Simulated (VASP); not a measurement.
# The band structure of TiC, by element

TiC in the cubic space group Fm3̄m, a = 4.265 Å. Calculated in VASP with the LDA functional (9 × 9 × 9 k-points). The size of the dots shows how much of each state lies on each element, as shares of the weight projected on atoms.

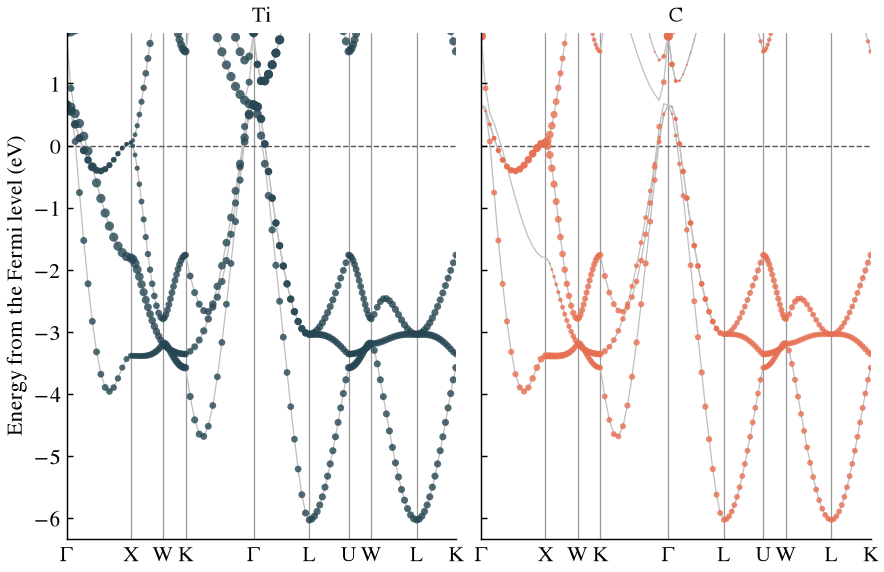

Within 0.3 eV of the Fermi level the states on these lines have 52 % of their weight on Ti and 48 % on C.

Run time: 44 s on 2 MPI ranks of AMD EPYC 7R43 (Zen 3), shared host (VASP, SCF and bands, LDA, TiC, 2 atoms, k-mesh 9×9×9, cutoff 520 eV).
